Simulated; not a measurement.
# Br_F in YF₃ by PBEsol and r²SCAN

Br on an F site (Br_F) in YF₃ (Pnma), in a supercell of 64 atoms, run with PBEsol and with r²SCAN, both on PBEsol geometries, the first with 2 × 2 × 2 k-points, the second with 1 × 1 × 1 k-points. Chemical potentials are those of the pure elements in each functional. For F that is the F-rich limit. Other conditions shift all charge states alike, by an amount that depends on the compounds of Br too. Each panel has its own valence edge at zero. The table lists the levels that lie inside the gap in both.

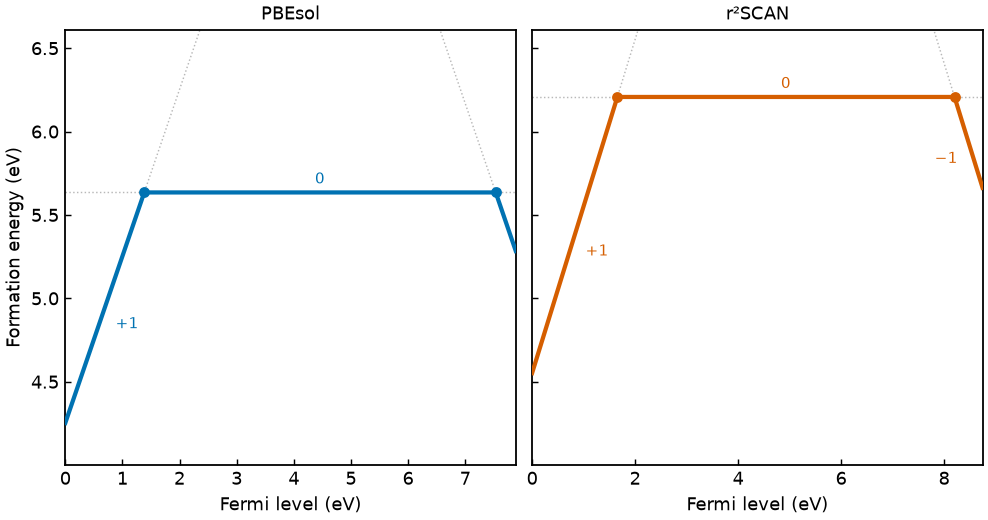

| level above the valence edge (eV) | PBEsol | r²SCAN |
| --- | --- | --- |
| ε(+1/0) | 1.38 | 1.66 |
| ε(0/−1) | 7.53 | 8.20 |
| gap | 7.89 | 8.75 |

The gap opens from 7.89 eV in PBEsol to 8.75 eV in r²SCAN. Through the gap the lowest state goes +1 → 0 → −1 in both. Of the levels inside both gaps, counted from each one's valence edge, ε(0/−1) moves the most, up by 0.67 eV. Under these conditions the neutral defect costs 5.63 eV in PBEsol and 6.21 eV in r²SCAN. The k-points differ too, so differences of a tenth of an eV needn't come from the functional. Charge states from +1 to −1 were run. Dotted lines continue the other charge states.

Values given without a source come from calculations.

Measured cost of this study's runs, whether or not they are used above, all on 4 threads of Arm Neoverse V2, shared host:

| run | level | formula | atoms | charge | k-mesh | cutoff | runs | wall time |
| --- | --- | --- | --- | --- | --- | --- | --- | --- |
| relaxation of atoms | PBEsol | YF3 | 64 | 0 | 1×1×1 | 420 eV | 2 | 8.1 to 46 s each |
| relaxation of atoms | PBEsol, spin-polarised | Y16BrF47 | 64 | -1 to +1 | 1×1×1 | 420 eV | 2 | 3.3 to 5.2 min each |
| relaxation of atoms | PBEsol | Y16BrF47 | 64 | 0 | 1×1×1 | 420 eV | 1 | 77 s |
| relaxation of atoms | PBEsol | YF3 | 32 | 0 | 1×1×2 | 420 eV | 1 | 5.8 s |
| SCF and bands | PBEsol | YF3 | 16 | 0 | 5×4×6 | 420 eV | 2 | 48 to 49 s each |
| SCF and fields at the nuclei, from a saved state | PBEsol, spin-polarised | Y16BrF47 | 64 | -1 to +1 | 2×2×2 | 420 eV | 2 | 2.5 to 2.9 min each |
| SCF, from a saved state | PBEsol | Y16BrF47 | 64 | 0 | 2×2×2 | 420 eV | 3 | 62 to 84 s each |
| SCF | PBEsol | YF3 | 32 | 0 | 2×2×4 | 420 eV | 1 | 8 s |
| place-levels (post-processing) | PBEsol | Y16BrF47 | 64 | 0 | – | – | 1 | 0.31 s |
| SCF | r2SCAN, spin-polarised | Y16BrF47 | 64 | -1 to +1 | 1×1×1 | 500 eV | 2 | 96 s to 2.1 min each |
| SCF | r2SCAN | Y16BrF47 | 64 | 0 | 1×1×1 | 500 eV | 1 | 27 s |
| SCF | r2SCAN | YF3 | 32 | 0 | 1×1×2 | 500 eV | 1 | 8.1 s |
| SCF and bands | r2SCAN | YF3 | 16 | 0 | 5×4×6 | 500 eV | 1 | 89 s |
| place-levels (post-processing) | r2SCAN | Y16BrF47 | 64 | 0 | – | – | 1 | 0.19 s |

Each time is that of one step. Some steps read the files of earlier runs, which need not all be listed here.
